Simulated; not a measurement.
**Run report: CH3BOSi, single-point calculation**

- system: CH3BOSi
- method: RKS PBE0-D4/def2-TZVPP

The geometry comes from this level: PBE0-D4/def2-TZVP.

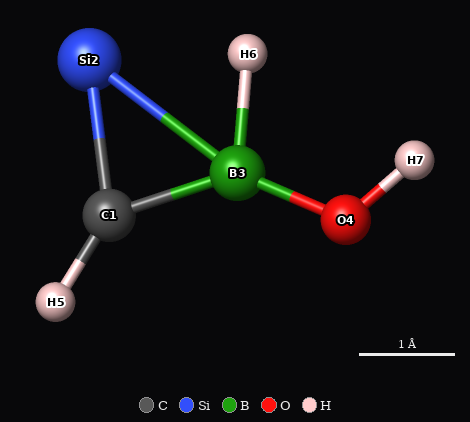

The structure (ball-and-stick view, seen at an oblique angle; atoms are numbered from 1 in the order of the input). Bond lengths as drawn: B–C 1.46 Å, B–H 1.31 Å, B–O 1.36 Å, B–Si 2.17 Å, C–H 1.08 Å, C–Si 1.75 Å and H–O 0.96 Å.

Input file:
```yaml
crystal:
  periodic: [false, false, false]
  atoms:
    - {symbol: C, position_ang: [-1.209094, -0.205531, -0.356518]}
    - {symbol: Si, position_ang: [-0.910266, 1.351733, -1.097525]}
    - {symbol: B, position_ang: [0.168479, -0.086407, 0.112684]}
    - {symbol: O, position_ang: [1.072662, -0.788340, 0.850207]}
    - {symbol: H, position_ang: [-2.003981, -0.927175, -0.268045]}
    - {symbol: H, position_ang: [0.643623, 1.052478, -0.329596]}
    - {symbol: H, position_ang: [1.927020, -0.364747, 0.949013]}
basis:
  gaussian: {orbitals: def2-TZVPP}
hamiltonian: {xc: pbe0, dispersion: d4}
output: {orbitals: {seedname: orbitals}}
```

Launch command:
```bash
dft run in.yaml --threads 2 --pin off --events-out ev --progress --plain --max-ram 4352MiB
```

The program's output:
```
Functional definition: PBE0
  name "PBE0"
  cite "Adamo & Barone, J. Chem. Phys. 110, 6158 (1999) doi:10.1063/1.478522"
  cite "Perdew, Burke & Ernzerhof, Phys. Rev. Lett. 77, 3865 (1996) doi:10.1103/PhysRevLett.77.3865"
  parent pbe
  parameter a = 0.25
  parameter kappa = 0.804
  parameter beta = 0.06672455060314922
  exchange = (1 - a)*pbe_x(kappa = kappa, mu = beta*pi^2/3) + a*exact_x
  correlation = pbe_c(beta = beta)
968 factors; their error is unknown
mean field evaluation 1: about -11668.1578 eV, gradient 7.4e1 eV
mean field evaluation 2: about -11627.7752 eV, gradient 1.3e2 eV
mean field evaluation 4: about -11680.2128 eV, gradient 8.0e0 eV
mean field evaluation 8: about -11680.3991 eV, gradient 2.6e-1 eV
mean field evaluation 16: about -11680.4221 eV, gradient 6.6e-5 eV
mean field -11680.42210832 eV, -429.2475952064 hartree, gradient 6.6e-5 eV, S^2 0.000000; 0 other end points of the search recorded, 0 dependent functions left out
reference -11680.42213499 eV, -429.2475961863 hartree; 18, 18 occupied and 159, 159 virtual orbitals, 968 factors
Total energy: -11680.53886018 eV, -429.2518857579 hartree
```

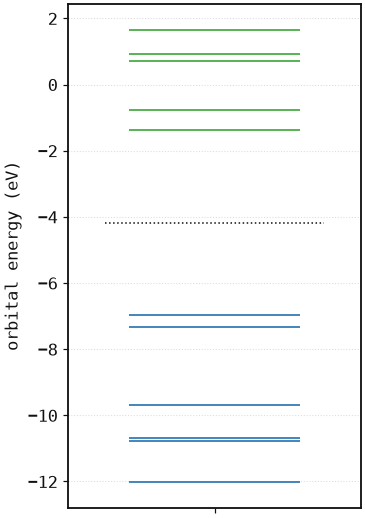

Orbital energies near the frontier; the dotted line parts filled from empty levels, and levels within 0.02 eV of each other stand side by side. Highest filled −6.98 eV, lowest empty −1.37 eV, 5.61 eV apart.

Key numbers:

```tsv
quantity	value
outcome	converged
total energy	−11680.5389 eV
mean-field energy	−11680.4221 eV
dispersion energy	−0.1167 eV
SCF solution under orbital rotations	stable
HOMO	−6.98 eV
LUMO	−1.37 eV
hardware	2 threads of AMD EPYC, 15 GiB of memory available, shared host
wall time	0.85 s (CPU time 1.5 s)
peak memory	0.36 GiB
```
